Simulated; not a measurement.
**Run report: CH5N, geometry relaxation**

- system: CH5N
- method: RKS PBE0-D4/def2-TZVP

Figures and captions count atoms from 1; the log counts them from 0 in places.

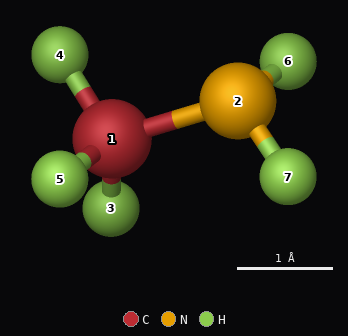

**Figure 1.** The structure as given in the input (ball-and-stick view, seen at a tilt; atoms are numbered from 1 in the order of the input).

The input
```yaml
crystal:
  periodic: [false, false, false]
  atoms:
    - {symbol: C, position_ang: [-0.902573, -0.275512, -1.412124]}
    - {symbol: N, position_ang: [0.461125, -0.002287, -0.991471]}
    - {symbol: H, position_ang: [-1.037952, -0.389679, -2.495490]}
    - {symbol: H, position_ang: [-1.552186, 0.534198, -1.072745]}
    - {symbol: H, position_ang: [-1.251000, -1.190705, -0.928551]}
    - {symbol: H, position_ang: [0.806814, 0.852499, -1.408796]}
    - {symbol: H, position_ang: [1.085830, -0.746470, -1.274719]}
basis:
  gaussian: {orbitals: def2-TZVP}
hamiltonian: {xc: pbe0, dispersion: d4}
relax: {f_tol: 0.005, max_steps: 200}
```

Launched with:
```bash
dft run in.yaml --threads 4 --pin off --events-out ev --progress --plain --max-ram 9574MiB
```

The program's output
```
Functional definition: PBE0
  name "PBE0"
  cite "Adamo & Barone, J. Chem. Phys. 110, 6158 (1999) doi:10.1063/1.478522"
  cite "Perdew, Burke & Ernzerhof, Phys. Rev. Lett. 77, 3865 (1996) doi:10.1103/PhysRevLett.77.3865"
  parent pbe
  parameter a = 0.25
  parameter kappa = 0.804
  parameter beta = 0.06672455060314922
  exchange = (1 - a)*pbe_x(kappa = kappa, mu = beta*pi^2/3) + a*exact_x
  correlation = pbe_c(beta = beta)
555 factors; their error is unknown
mean field evaluation 1: about -2599.8891 eV, gradient 5.6e1 eV
mean field evaluation 2: about -2595.5144 eV, gradient 7.0e1 eV
mean field evaluation 4: about -2606.2250 eV, gradient 2.7e0 eV
mean field evaluation 8: about -2606.2321 eV, gradient 3.5e-2 eV
mean field -2606.23205641 eV, -95.7772615056 hartree, gradient 1.6e-5 eV, S^2 0.000000; 0 other end points of the search recorded, 0 dependent functions left out
the calculation of the forces begins
reference -2606.23207906 eV, -95.7772623381 hartree; 9, 9 occupied and 83, 83 virtual orbitals, 555 factors
relax step   1: F+E_penalty+E_count = -2606.27805596 eV  Δ(F+E_penalty+E_count) = +0.000e0 eV  max|allowed force component| = 1.154e-1 eV/Å  Δτ_max = 0.0000 Å  (23 SCF iters, accepted)
these checks for a lower state are left out or cut short: starts, cluster_reference, orbital_swaps, neighbouring_geometries, increment
555 factors; their error is unknown
mean field evaluation 16: about -2606.2410 eV, gradient 3.1e-4 eV
mean field -2606.23270594 eV, -95.7772853752 hartree, gradient 1.9e-5 eV, S^2 0.000000; 0 other end points of the search recorded, 0 dependent functions left out
the calculation of the forces begins
reference -2606.23272860 eV, -95.7772862079 hartree; 9, 9 occupied and 83, 83 virtual orbitals, 555 factors
relax step   2: F+E_penalty+E_count = -2606.27870974 eV  Δ(F+E_penalty+E_count) = -6.538e-4 eV  max|allowed force component| = 3.913e-2 eV/Å  Δτ_max = 0.0039 Å  (29 SCF iters, accepted)
these checks for a lower state are left out or cut short: starts, cluster_reference, orbital_swaps, neighbouring_geometries, increment
555 factors; their error is unknown
mean field -2606.23281448 eV, -95.7772893640 hartree, gradient 1.9e-5 eV, S^2 0.000000; 0 other end points of the search recorded, 0 dependent functions left out
the calculation of the forces begins
reference -2606.23283713 eV, -95.7772901965 hartree; 9, 9 occupied and 83, 83 virtual orbitals, 555 factors
relax step   3: F+E_penalty+E_count = -2606.27882295 eV  Δ(F+E_penalty+E_count) = -1.132e-4 eV  max|allowed force component| = 1.162e-2 eV/Å  Δτ_max = 0.0027 Å  (29 SCF iters, accepted)
these checks for a lower state are left out or cut short: starts, cluster_reference, orbital_swaps, neighbouring_geometries, increment
555 factors; their error is unknown
mean field evaluation 32: about -2606.2328 eV, gradient 1.1e-4 eV
mean field -2606.23281885 eV, -95.7772895246 hartree, gradient 1.9e-5 eV, S^2 0.000000; 0 other end points of the search recorded, 0 dependent functions left out
the calculation of the forces begins
reference -2606.23284150 eV, -95.7772903570 hartree; 9, 9 occupied and 83, 83 virtual orbitals, 555 factors
relax step   4: F+E_penalty+E_count = -2606.27882738 eV  Δ(F+E_penalty+E_count) = -4.424e-6 eV  max|allowed force component| = 5.037e-3 eV/Å  Δτ_max = 0.0004 Å  (29 SCF iters, accepted)
these checks for a lower state are left out or cut short: starts, cluster_reference, orbital_swaps, neighbouring_geometries, increment
555 factors; their error is unknown
mean field -2606.23282005 eV, -95.7772895688 hartree, gradient 1.9e-5 eV, S^2 0.000000; 0 other end points of the search recorded, 0 dependent functions left out
the calculation of the forces begins
reference -2606.23284270 eV, -95.7772904011 hartree; 9, 9 occupied and 83, 83 virtual orbitals, 555 factors
relax step   5: F+E_penalty+E_count = -2606.27882816 eV  Δ(F+E_penalty+E_count) = -7.786e-7 eV  max|allowed force component| = 1.202e-3 eV/Å  Δτ_max = 0.0002 Å  (29 SCF iters, accepted)
```

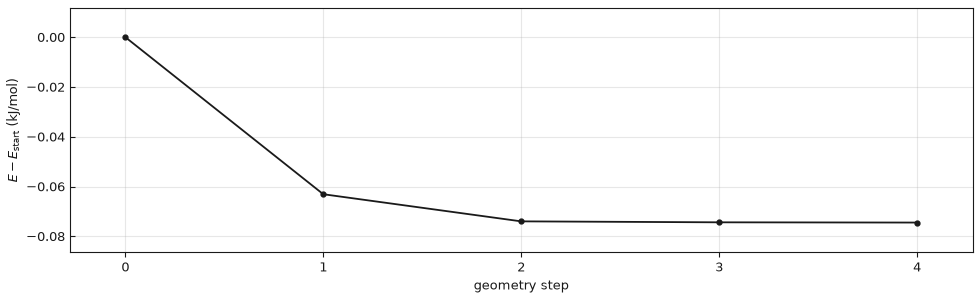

**Figure 2.** Progress of the relaxation, step by step (the first geometry is step 0 here and step 1 in the log). After 4 geometry steps the energy has fallen by 0.07 kJ/mol. The largest force component goes from 0.12 to 0.0012 eV/Å. The largest move after the best rigid fit is that of N2, 0.007 Å. Largest moves by element: N 0.007 Å, C 0.004 Å, H 0.004 Å. (Atoms are counted from 1 in the order of the input.)

```
555 factors; their error is unknown
mean field -2606.23282005 eV, -95.7772895688 hartree, gradient 1.9e-5 eV, S^2 0.000000; 1 other end points of the search recorded, 0 dependent functions left out
the calculation of the forces begins
reference -2606.23284270 eV, -95.7772904011 hartree; 9, 9 occupied and 83, 83 virtual orbitals, 555 factors
Total energy: -2606.27885080 eV, -95.7789811677 hartree
Atom 0 at    -0.898987    -0.274781    -1.410646 Å, force     0.000892     0.000181     0.000272 eV/Å
Atom 1 at     0.463049    -0.001412    -0.984625 Å, force    -0.001202    -0.000233    -0.000146 eV/Å
Atom 2 at    -1.039375    -0.390027    -2.495426 Å, force     0.000012     0.000017     0.000265 eV/Å
Atom 3 at    -1.552619     0.533296    -1.074401 Å, force     0.000255    -0.000196    -0.000111 eV/Å
Atom 4 at    -1.251795    -1.190210    -0.930229 Å, force     0.000179     0.000255    -0.000144 eV/Å
Atom 5 at     0.805747     0.849835    -1.411000 Å, force    -0.000117     0.000283    -0.000087 eV/Å
Atom 6 at     1.084038    -0.744657    -1.277570 Å, force    -0.000020    -0.000308    -0.000049 eV/Å
Dipole moment:     0.025325    -0.018927    -0.278985 e Å
```

Trajectory as extended XYZ (Å, eV, eV/Å), 5 frames, from step=1 to step=5
```
7
Properties=species:S:1:pos:R:3:forces:R:3 step=1 energy=-2606.27806
C    -0.9026   -0.2755   -1.4121    0.1154   0.0229   0.0370
N     0.4611   -0.0023   -0.9915    0.0345   0.0129   0.0746
H    -1.0380   -0.3897   -2.4955   -0.0615  -0.0153  -0.0523
H    -1.5522    0.5342   -1.0727   -0.0175  -0.0057  -0.0132
H    -1.2510   -1.1907   -0.9286   -0.0182  -0.0025  -0.0139
H     0.8068    0.8525   -1.4088   -0.0210  -0.0373  -0.0133
H     1.0858   -0.7465   -1.2747   -0.0317   0.0250  -0.0189
7
Properties=species:S:1:pos:R:3:forces:R:3 step=2 energy=-2606.27871
C    -0.9001   -0.2751   -1.4119    0.0391   0.0088   0.0236
N     0.4625   -0.0017   -0.9878   -0.0049   0.0022   0.0352
H    -1.0408   -0.3902   -2.4958   -0.0125  -0.0041  -0.0222
H    -1.5519    0.5334   -1.0738   -0.0090   0.0010  -0.0046
H    -1.2510   -1.1901   -0.9297   -0.0081  -0.0046  -0.0042
H     0.8065    0.8511   -1.4093   -0.0020  -0.0038  -0.0136
H     1.0850   -0.7453   -1.2755   -0.0027   0.0006  -0.0141
7
Properties=species:S:1:pos:R:3:forces:R:3 step=3 energy=-2606.27882
C    -0.8988   -0.2747   -1.4107   -0.0075  -0.0018  -0.0053
N     0.4631   -0.0014   -0.9852   -0.0055  -0.0001   0.0116
H    -1.0398   -0.3901   -2.4955    0.0013   0.0005   0.0034
H    -1.5525    0.5333   -1.0744    0.0016  -0.0010   0.0000
H    -1.2517   -1.1902   -0.9302    0.0011   0.0014  -0.0002
H     0.8058    0.8500   -1.4107    0.0037   0.0048  -0.0051
H     1.0841   -0.7448   -1.2771    0.0052  -0.0040  -0.0044
7
Properties=species:S:1:pos:R:3:forces:R:3 step=4 energy=-2606.27883
C    -0.8989   -0.2748   -1.4107   -0.0050  -0.0011  -0.0021
N     0.4630   -0.0014   -0.9848    0.0004   0.0003   0.0035
H    -1.0396   -0.3900   -2.4954    0.0010   0.0002   0.0004
H    -1.5526    0.5333   -1.0744    0.0001   0.0004   0.0004
H    -1.2517   -1.1902   -0.9303    0.0003  -0.0003   0.0005
H     0.8057    0.8499   -1.4109    0.0014   0.0014  -0.0014
H     1.0840   -0.7447   -1.2774    0.0018  -0.0010  -0.0012
7
Properties=species:S:1:pos:R:3:forces:R:3 step=5 energy=-2606.27883
C    -0.8990   -0.2748   -1.4106    0.0009   0.0002   0.0003
N     0.4630   -0.0014   -0.9846   -0.0012  -0.0002  -0.0001
H    -1.0394   -0.3900   -2.4954    0.0000   0.0000   0.0003
H    -1.5526    0.5333   -1.0744    0.0003  -0.0002  -0.0001
H    -1.2518   -1.1902   -0.9302    0.0002   0.0003  -0.0001
H     0.8057    0.8498   -1.4110   -0.0001   0.0003  -0.0001
H     1.0840   -0.7447   -1.2776    0.0000  -0.0003   0.0000
```

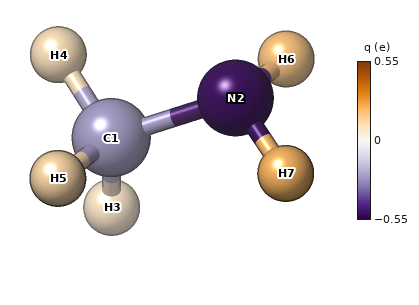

**Figure 3.** Mulliken charges, as the colour of each atom (ball-and-stick view, seen at a tilt; atoms are numbered from 1 in the order of the input; Mulliken charges depend strongly on the basis). By element: C −0.27, N −0.52 and H +0.10 to +0.22 e.

Results in brief

| quantity | value |
| --- | --- |
| outcome | converged |
| total energy | −2606.2789 eV |
| mean-field energy | −2606.2328 eV |
| dispersion energy | −0.0460 eV |
| SCF solution under orbital rotations | stable |
| largest force (length of the vector) at the end | 0.001 eV/Å |
| dipole moment | 1.35 D |
| hardware | 4 threads of Arm Neoverse V2, 23 GiB of memory available, shared host |
| wall time | 2.2 s (CPU time 7.5 s) |
| peak memory | 0.5 GiB |
